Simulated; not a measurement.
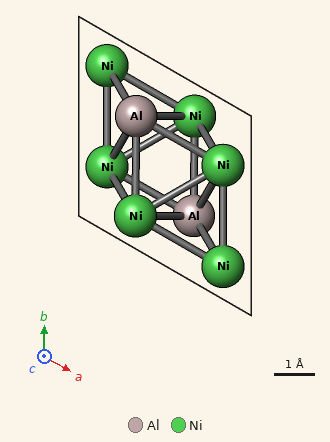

Figure 1. The starting structure (ball-and-stick view of the cell of the calculation, along the c axis). An atom can appear more than once, as a periodic image. Near neighbours in the periodic cell (some may lie outside the picture): Al has 12 Ni at 2.50 Å; Ni has 4 Al at 2.50 Å and 8 Ni at 2.47 to 2.54 Å.

## Run report: AlNi3, geometry relaxation (part 1 of 2)

AlNi3 (P6₃/mmc, 8 atoms in the cell), computed with DFT r2SCAN, scalar-relativistic, plane waves, PAW, spin-polarised.

The structure derives from a Materials Project entry. It belongs to a series of runs on one base structure; here: the database's cell, atoms relaxed. Figures and captions count atoms from 1; the log counts them from 0 in places.

What the program printed
```
Warning: output.stress: scf.convergence.dr2_threshold = 1e-7 eV (the SCF's general default) is looser than the 8e-10 eV advised for a printed stress (1e-10 eV for each atom of the cell: 8). What an SCF threshold leaves in a stress goes as its square root, and in the free energy as the threshold itself, and one threshold admits the most on a small cell: of the crystals measured, under no hybrid functional and no lock of the moments, on runs that ended without the residual-converged pass, on stresses that held no estimate of that error, the worst erred by over 100 MPa in a component at 1e-7 eV an atom and by under 5 at 1e-10. Every solve of this run answers to scf.convergence.dr2_threshold, and the tensor of one is reported: a single SCF on the reported geometry and on this run's grids (its basis.xc_grid and basis.ecutrho_ratio typed), with scf.convergence.dr2_threshold at 8e-10 eV or tighter, prints it and tightens no other solve. Else set scf.convergence.dr2_threshold to 8e-10 eV or tighter. The threshold is an SCF's pass mark: one that does not reach it within its budget of iterations ends unconverged, or closes short of it on a stop that the run arms, and scf.convergence.dr2_threshold's page says what that costs each kind of run
Engine: dft, x86_64-unknown-linux-gnu
Pseudopotentials: kind: paw
Pseudopotential: Al, paw, valence charge 3, recommended cutoff 500 eV (meta_gga), Al.paw
Pseudopotential: Ni, paw, valence charge 18, recommended cutoff 500 eV (meta_gga), Ni.paw
Functional definition: r2SCAN
  parameter k0 = 0.174
  parameter k1 = 0.065
  parameter a1 = 4.9479
  exchange = r2scan_x(k0 = k0, k1 = k1, a1 = a1)
  correlation = r2scan_c
Crystal: 8 atoms, lattice volume = 87.793 Å³
Basis set: ecut = 500 eV, 2265 PW (Γ), exchange–correlation on 160×160×120 points (64 copies of the dense FFT grid, shifted against one another)
Bands: 70, of which v1, the nominal top of the filled ones, is band 57 counted from 1 (56 counted from 0)
Symmetry: 24 space group operations
Space group: P63/mmc (ITA 194), of the structure as read, at distance tolerance 4.4e-5 Å
Magnetic group: BNS 194.263 (UNI 1493), of the structure as read, at distance tolerance 4.4e-5 Å
k-points: 114 of 1440
Non-local potential: Al, projectors of the file, l = 0: 2, l = 1: 2, l = 2: 1
Non-local potential: Ni, projectors of the file, l = 0: 3, l = 1: 2, l = 2: 3, l = 3: 1
PAW form: soft (Blöchl's): semilocal exchange-correlation on the pseudo side does not see the compensation charge
PAW frozen core: Al, regenerated for the run's functional (the file was generated under x = pbe(κ = 0.804, μ = 0.2195149727645171), c = pbe(β = 0.06672455060314922))
PAW frozen core: Ni, regenerated for the run's functional (the file was generated under x = pbe(κ = 0.804, μ = 0.2195149727645171), c = pbe(β = 0.06672455060314922))
PAW one-centre angular grid: Al, 302 points (default); XC on 160 Gauss nodes
PAW one-centre angular grid: Ni, 590 points (default); XC on 160 Gauss nodes
Initial density: superposition of atomic densities (chi_scale 0.1, normalization cell)
Starting moments: Σ|m| = 2.16 μB on 6 of 8 sites
Initial wavefunctions: pseudopotential atomic-orbital guess
Functional: x = r2scan, c = r2scan; τ floored in thin density (d = 2e-4 eV/Å³)
iter 1 solved again at ethr=1.52e-3 eV; its pass at ethr=3.10e-3 eV (dr2=1.73e0 eV) is discarded
SCF iter   1: F=—  HF=-36149.121769 eV  |F-HF|=—  |Δ(HF+E_count)|=         —  Δρ=3.90e-2 (↑3.90e-2 ↓1.87e-2)  dr2=1.60e0  dr2_τ=4.00e-2  dr2_m=1.14e-1  M=-2.028 μB ∫|m|=2.413 μB  β_m=1.00  ethr=1.52e-3  ⟨swp⟩=3.9  Hψ=89686  notcnv=0
Mixer restart at iter 1: flushing history
preconditioner: auto → Kerker (q_TF=auto, 2.850 Å⁻¹)  [metal: Δε(μ)=0.004 eV  Ē_g=7.588 eV  σ=0.100 eV  W_gap=0.02  n_scr=26 (ndim 8)  ℏωp=32.2 eV  f_vac=0.000  D(μ)=6.68/eV (n_scr^D=70)]
spin=Collinear: Kerker preconditioning applied to the charge; magnetization (m = ρ↑ − ρ↓) channel mixes plain (no charge-response kernel on spin).
SCF iter   2: F=—  HF=-36148.608934 eV  |F-HF|=—  |Δ(HF+E_count)|=   5.13e-1  Δρ=1.97e-2 (↑1.82e-2 ↓1.97e-2)  dr2=8.46e-1  dr2_τ=4.11e-3  dr2_m=6.25e-3  M=-2.011 μB ∫|m|=2.572 μB  β_m=1.00  ethr=1.40e-3  ⟨swp⟩=4.1  Hψ=31666  notcnv=0  defer=867  κ⁻¹=1.0e0(r=1)
SCF iter   3: F=—  HF=-36150.706166 eV  |F-HF|=—  |Δ(HF+E_count)|=    2.10e0  Δρ=1.83e-2 (↑1.73e-2 ↓1.83e-2)  dr2=9.04e-1  dr2_τ=2.16e-3  dr2_m=1.49e-3  M=-1.986 μB ∫|m|=2.605 μB  β_m=1.00  ethr=7.42e-4  ⟨swp⟩=2.0  Hψ=19898  notcnv=0  defer=1299  κ⁻¹=3.8e-3(r=2)
SCF iter   4: F=—  HF=-36154.423549 eV  |F-HF|=—  |Δ(HF+E_count)|=    3.72e0  Δρ=1.25e-2 (↑1.25e-2 ↓1.25e-2)  dr2=6.99e-1  dr2_τ=7.68e-4  dr2_m=7.07e-5  M=-1.902 μB ∫|m|=2.618 μB  β_m=1.00  ethr=7.42e-4  ⟨swp⟩=3.0  Hψ=26758  notcnv=0  defer=1298  κ⁻¹=1.1e-3(r=3)
SCF iter   5: F=—  HF=-36155.840733 eV  |F-HF|=—  |Δ(HF+E_count)|=    1.42e0  Δρ=5.61e-3 (↑5.54e-3 ↓5.61e-3)  dr2=2.10e-1  dr2_τ=3.21e-4  dr2_m=3.38e-4  M=-1.753 μB ∫|m|=2.514 μB  β_m=1.00  ethr=6.13e-4  ⟨swp⟩=3.0  Hψ=27480  notcnv=0  defer=1327  κ⁻¹=5.2e-4(r=4)
SCF iter   6: F=—  HF=-36155.663706 eV  |F-HF|=—  |Δ(HF+E_count)|=         —  Δρ=1.04e-2 (↑1.04e-2 ↓9.98e-3)  dr2=2.11e-1  dr2_τ=2.07e-4  dr2_m=1.44e-4  M=-1.614 μB ∫|m|=2.314 μB  β_m=1.00  ethr=1.84e-4  ⟨swp⟩=2.2  Hψ=26642  notcnv=0  defer=1341
Mixer restart at iter 6: flushing history
SCF iter   7: F=—  HF=-36155.751273 eV  |F-HF|=—  |Δ(HF+E_count)|=   8.76e-2  Δρ=7.98e-3 (↑7.98e-3 ↓7.36e-3)  dr2=1.34e-1  dr2_τ=5.46e-4  dr2_m=9.74e-5  M=-1.632 μB ∫|m|=2.325 μB  β_m=1.00  ethr=1.84e-4  ⟨swp⟩=2.0  Hψ=18462  notcnv=0  defer=1373  κ⁻¹=1.0e0(r=1)
SCF iter   8: F=—  HF=-36155.802873 eV  |F-HF|=—  |Δ(HF+E_count)|=   5.16e-2  Δρ=1.93e-3 (↑1.87e-3 ↓1.93e-3)  dr2=8.95e-3  dr2_τ=4.22e-5  dr2_m=7.54e-6  M=-1.688 μB ∫|m|=2.361 μB  β_m=1.00  ethr=1.17e-4  ⟨swp⟩=2.0  Hψ=27820  notcnv=0  defer=1374  κ⁻¹=7.4e-3(r=2)
SCF iter   9: F=—  HF=-36155.800686 eV  |F-HF|=—  |Δ(HF+E_count)|=   2.19e-3  Δρ=2.11e-3 (↑2.11e-3 ↓1.90e-3)  dr2=3.99e-3  dr2_τ=2.27e-5  dr2_m=1.65e-5  M=-1.687 μB ∫|m|=2.362 μB  β_m=1.00  ethr=7.85e-6  ⟨swp⟩=2.0  Hψ=25553  notcnv=0  defer=1372  κ⁻¹=5.2e-3(r=3)
SCF iter  10: F=—  HF=-36155.815220 eV  |F-HF|=—  |Δ(HF+E_count)|=   1.45e-2  Δρ=3.02e-4 (↑3.02e-4 ↓2.81e-4)  dr2=1.80e-4  dr2_τ=3.73e-7  dr2_m=2.55e-6  M=-1.661 μB ∫|m|=2.348 μB  β_m=1.00  ethr=3.50e-6  ⟨swp⟩=2.5  Hψ=32031  notcnv=0  defer=1372  κ⁻¹=2.8e-4(r=4)
SCF iter  11: F=—  HF=-36155.816480 eV  |F-HF|=—  |Δ(HF+E_count)|=   1.26e-3  Δρ=1.47e-4 (↑1.35e-4 ↓1.47e-4)  dr2=4.82e-5  dr2_τ=2.22e-7  dr2_m=2.14e-7  M=-1.663 μB ∫|m|=2.348 μB  β_m=1.00  ethr=1.58e-7  ⟨swp⟩=2.2  Hψ=28681  notcnv=0  defer=1372  κ⁻¹=3.0e-5(r=5)
SCF iter  12: F=—  HF=-36155.817193 eV  |F-HF|=—  |Δ(HF+E_count)|=   7.13e-4  Δρ=8.14e-5 (↑8.14e-5 ↓7.63e-5)  dr2=1.05e-5  dr2_τ=9.23e-8  dr2_m=1.13e-6  M=-1.663 μB ∫|m|=2.345 μB  β_m=1.00  ethr=4.23e-8  ⟨swp⟩=2.1  Hψ=29279  notcnv=0  defer=1372  κ⁻¹=7.9e-6(r=6)
SCF iter  13: F=—  HF=-36155.817223 eV  |F-HF|=—  |Δ(HF+E_count)|=   2.99e-5  Δρ=6.71e-5 (↑6.71e-5 ↓5.28e-5)  dr2=5.70e-6  dr2_τ=2.43e-8  dr2_m=1.18e-7  M=-1.664 μB ∫|m|=2.342 μB  β_m=1.00  ethr=9.23e-9  ⟨swp⟩=3.0  Hψ=34804  notcnv=0  defer=1372  κ⁻¹=3.8e-6(r=7)
SCF iter  14: F=—  HF=-36155.817196 eV  |F-HF|=—  |Δ(HF+E_count)|=   2.69e-5  Δρ=3.24e-5 (↑2.89e-5 ↓3.24e-5)  dr2=1.32e-6  dr2_τ=2.28e-8  dr2_m=3.78e-8  M=-1.664 μB ∫|m|=2.342 μB  β_m=1.00  ethr=5.00e-9  ⟨swp⟩=2.0  Hψ=24169  notcnv=0  defer=1372  κ⁻¹=1.3e-6(r=8)
SCF iter  15: F=—  HF=-36155.817259 eV  |F-HF|=—  |Δ(HF+E_count)|=   6.29e-5  Δρ=1.09e-5 (↑9.76e-6 ↓1.09e-5)  dr2=1.68e-7  dr2_τ=2.22e-9  dr2_m=6.02e-9  M=-1.664 μB ∫|m|=2.343 μB  β_m=1.00  ethr=1.15e-9  ⟨swp⟩=2.6  Hψ=30289  notcnv=0  defer=1372  κ⁻¹=2.3e-7(r=8)
SCF iter  16: F=-36155.817264 eV  HF=-36155.817264 eV  |F-HF|=1.72e-7  |Δ(HF+E_count)|=   5.31e-6  Δρ=1.55e-5 (↑1.55e-5 ↓9.00e-6)  dr2=2.80e-7  dr2_τ=7.72e-10  dr2_m=1.18e-8  M=-1.663 μB ∫|m|=2.343 μB  ethr=1.47e-10  ⟨swp⟩=14.2  Hψ=148178  notcnv=0
SCF 1 converged in 16 iterations: F = -36155.817264 eV  dr2 = 2.80e-7
  greatest PAW one-centre occupation: 1.001 electrons in one spin orbital (limit 2), on the Ni atom at site 7 (counted from 0), in its partial waves of l = 1
relax step   1: F+E_penalty+E_count = -36155.81726417 eV  Δ(F+E_penalty+E_count) = +0.000e0 eV  max|allowed force component| = 1.291e-2 eV/Å  Δτ_max = 0.0000 Å  (16 SCF iters, dr2 threshold 2.50e-6 eV, accepted)
Initial density: handed on by an earlier stage of this run
Starting moments: Σ|m| = 2.16 μB on 6 of 8 sites; this step starts from the density that it was given
Initial wavefunctions: those handed on with the density
iter 1 solved again at ethr=1.12e-8 eV; its pass at ethr=3.10e-3 eV (dr2=1.27e-5 eV) is discarded
SCF iter   1: F=—  HF=-36155.817265 eV  |F-HF|=—  |Δ(HF+E_count)|=         —  Δρ=4.57e-5 (↑4.57e-5 ↓3.40e-5)  dr2=1.16e-5  dr2_τ=6.19e-6  dr2_m=1.67e-7  M=-1.664 μB ∫|m|=2.343 μB  β_m=1.00  ethr=1.12e-8  ⟨swp⟩=1.5  Hψ=40125  notcnv=0
preconditioner: auto → none  [metal: Δε(μ)=0.001 eV  Ē_g=7.947 eV  σ=0.100 eV  W_gap=0.01  n_scr=8 (ndim 8)  ℏωp=32.2 eV  f_vac=0.003  D(μ)=7.12/eV (n_scr^D=70)]
SCF iter   2: F=—  HF=-36155.817281 eV  |F-HF|=—  |Δ(HF+E_count)|=   1.65e-5  Δρ=1.75e-5 (↑1.75e-5 ↓1.63e-5)  dr2=2.69e-7  dr2_τ=2.85e-8  dr2_m=2.18e-9  M=-1.664 μB ∫|m|=2.343 μB  β_m=1.00  ethr=1.01e-8  ⟨swp⟩=2.0  Hψ=23443  notcnv=0  κ⁻¹=1.0e0(r=1)
SCF iter   3: F=—  HF=-36155.817281 eV  |F-HF|=—  |Δ(HF+E_count)|=   2.92e-7  Δρ=1.19e-5 (↑1.19e-5 ↓1.10e-5)  dr2=8.67e-8  dr2_τ=2.07e-9  dr2_m=6.86e-10  M=-1.664 μB ∫|m|=2.343 μB  β_m=1.00  ethr=2.36e-10  ⟨swp⟩=2.1  Hψ=27939  notcnv=0  κ⁻¹=7.4e-3(r=2)
SCF iter   4: F=—  HF=-36155.817281 eV  |F-HF|=—  |Δ(HF+E_count)|=   1.37e-7  Δρ=8.90e-6 (↑8.90e-6 ↓8.22e-6)  dr2=4.47e-8  dr2_τ=1.08e-9  dr2_m=6.52e-10  M=-1.664 μB ∫|m|=2.343 μB  β_m=1.00  ethr=7.60e-11  ⟨swp⟩=2.0  Hψ=27718  notcnv=0  κ⁻¹=3.3e-4(r=3)
SCF iter   5: F=—  HF=-36155.817282 eV  |F-HF|=—  |Δ(HF+E_count)|=   2.52e-7  Δρ=4.10e-6 (↑4.10e-6 ↓2.34e-6)  dr2=1.93e-8  dr2_τ=5.60e-11  dr2_m=9.21e-10  M=-1.663 μB ∫|m|=2.343 μB  β_m=1.00  ethr=3.92e-11  ⟨swp⟩=2.0  Hψ=29027  notcnv=0  κ⁻¹=1.4e-5(r=4)
SCF iter   6: F=—  HF=-36155.817282 eV  |F-HF|=—  |Δ(HF+E_count)|=   4.35e-8  Δρ=2.19e-6 (↑2.19e-6 ↓9.21e-7)  dr2=4.70e-9  dr2_τ=1.72e-11  dr2_m=4.49e-10  M=-1.663 μB ∫|m|=2.343 μB  β_m=1.00  ethr=1.69e-11  ⟨swp⟩=2.0  Hψ=22794  notcnv=0  κ⁻¹=9.9e-6(r=5)
SCF iter   7: F=-36155.817282 eV  HF=-36155.817282 eV  |F-HF|=2.75e-8  |Δ(HF+E_count)|=   4.41e-8  Δρ=5.12e-6 (↑5.12e-6 ↓3.00e-6)  dr2=4.07e-8  dr2_τ=4.43e-11  dr2_m=9.94e-10  M=-1.663 μB ∫|m|=2.343 μB  ethr=4.12e-12  ⟨swp⟩=9.7  Hψ=111525  notcnv=0
SCF 2 converged in 7 iterations: F = -36155.817282 eV  dr2 = 4.07e-8
  greatest PAW one-centre occupation: 1.001 electrons in one spin orbital (limit 2), on the Ni atom at site 5 (counted from 0), in its partial waves of l = 1
relax step   2: F+E_penalty+E_count = -36155.81728174 eV  Δ(F+E_penalty+E_count) = -1.757e-5 eV  max|allowed force component| = 7.825e-3 eV/Å  Δτ_max = 0.0003 Å  (7 SCF iters, accepted)
iter 1 solved again at ethr=1.00e-12 eV; its pass at ethr=3.10e-3 eV (dr2=8.55e-10 eV) is discarded
SCF iter   1: F=—  HF=-36155.817282 eV  |F-HF|=—  |Δ(HF+E_count)|=         —  Δρ=4.16e-6 (↑4.16e-6 ↓1.28e-6)  dr2=1.50e-8  dr2_τ=1.50e-11  dr2_m=1.82e-9  M=-1.663 μB ∫|m|=2.343 μB  β_m=1.00  ethr=1.00e-12  ⟨swp⟩=2.4  Hψ=58367  notcnv=0
preconditioner: auto → none  [metal: Δε(μ)=0.001 eV  Ē_g=7.947 eV  σ=0.100 eV  W_gap=0.01  n_scr=8 (ndim 8)  ℏωp=32.2 eV  f_vac=0.003  D(μ)=7.13/eV (n_scr^D=82)]
SCF iter   2: F=-36155.817282 eV  HF=-36155.817282 eV  |F-HF|=6.02e-9  |Δ(HF+E_count)|=   1.17e-9  Δρ=8.33e-7 (↑8.33e-7 ↓6.58e-7)  dr2=4.44e-10  dr2_τ=9.01e-11  dr2_m=7.41e-11  M=-1.663 μB ∫|m|=2.343 μB  ethr=1.00e-12  ⟨swp⟩=5.7  Hψ=102128  notcnv=0
SCF 3 converged in 2 iterations: F = -36155.817282 eV  dr2 = 4.44e-10
```

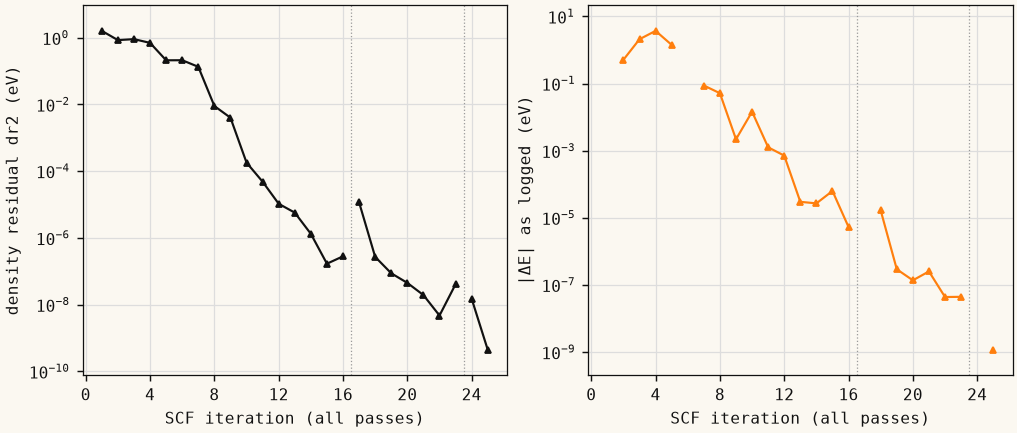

Figure 2. Convergence of the self-consistent field: density residual dr2 and size of the energy change against the SCF iteration. Dotted lines part the SCF passes that the log prints in full.

```
SCF converged after 2 iterations
Stability not checked: this state was not tested for a lower state beside it, because the mixer in use, unlike msr1, does not test its closes by its own steps (another_mixer; see scf.mixing.algorithm and scf.lower_state_search)
Magnetization: -1.6633 μB (56.1683 up, 57.8317 down)
Absolute magnetization: 2.3435 μB (∫|ρ↑−ρ↓|, with the PAW one-centre terms)
Spin contamination: 0.0610 ħ² per cell (⟨S²⟩ above its minimum at these occupations)
Per-site moments (μB) at R_I (Å): [(0.023983781551181034, 1.0297525686994211), (0.023983781551180812, 1.0297525686994211), (-0.3254486597650638, 1.0184100332511636), (-0.3254486597650638, 1.0184100332511636), (-0.3254486597650634, 1.0184100332511639), (-0.32544865976506393, 1.0184100332511639), (-0.32544865976506404, 1.0184100332511636), (-0.32544865976506415, 1.0184100332511636)]
Free energy (F): -36155.817282 eV
Harris-Foulkes:  -36155.817282 eV  (|F-HF|=6.02e-9)
Internal energy: -36155.781656 eV  (E = F + TS)
E sigma→0 (E₀):  -36155.799469 eV
Entropy (-TS):   -0.035625 eV (-4.453 meV/atom)
Fermi energy:    16.339984 eV
--- Per-component energies (eV) ---
  E_band       = -1962.943851
  E_kinetic    = 1756.039278
  E_local      = -23995.741212  (includes V_loc(G=0)·N_el)
  E_nonlocal   = 3864.288759
  E_hartree    = 10256.385301
  E_xc         = -551.668214
  E_vxc        = -773.835821  (∫ρ·V_xc dr)
  E_paw        = -10817.930106  (= ΣΔE_a)
  E_vpaw       = -3382.622796  (= ΣTr[D̂ρ^β])
  E_aug_tail   = 0.001383  (compensation charges beyond the density's cutoff)
  E_vtau       = 56.156397  (kinetic-family band-sum trace: ∫τ·v_τ [+ j·A + Jᵃ·Aᵃ] dr)
  E_ewald      = -16665.236217
  E_core_change = -1.920628  (= ΣΔE_core)
  E_smearing   = -0.035625  (= −TS)
  E_closure    = 0.000000  (closes the sum)
  Σ components = -36155.817282   (vs F -36155.817282, Δ=0.00e0)
```

Time and hardware: the r2SCAN relaxation behind this (8 atoms in its input) took 3.8 min of wall time on 2 threads of virtual AMD Turin (Zen 5), with a peak memory of 2.1 GiB. Command: `dft run input.yaml --threads 2 --pin off --max-ram 5120MiB --backend cpu --events-out ev --progress --plain --runs-dir out`. The host was shared with other jobs. The program was a development build.
